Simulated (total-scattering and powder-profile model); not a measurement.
# What X-rays and neutrons weigh differently in CrAgS₂

CrAgS₂ in the triclinic space group P1, with a = 3.540 Å, b = 6.035 Å, c = 7.174 Å, α = 73.4°, β = 89.9° and γ = 90.0° (computed by DFT). Both functions were computed from this structure, cut at Q = 25 Å⁻¹.

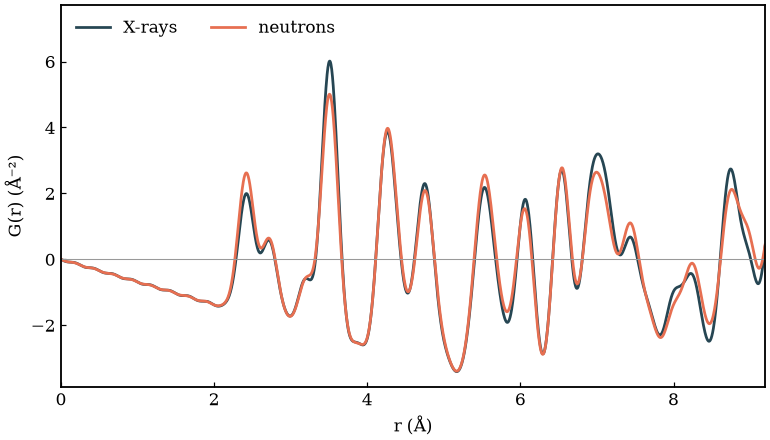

Every pair of atoms contributes at the same distance to both curves, but not with the same weight, since it counts by the product of what both atoms scatter. Ag–Ag pairs, nearest at 3.48 Å, have a weight of 3.33 with X-rays and 2.41 with neutrons (1 would be a pair of average scatterers). X-rays weigh atoms by their electrons (Ag 47, Cr 24 and S 16), neutrons by nuclear scattering lengths (Ag 5.9 fm, Cr 3.6 fm and S 2.8 fm). Whether CrAgS₂ takes this structure at room conditions isn't tested here.
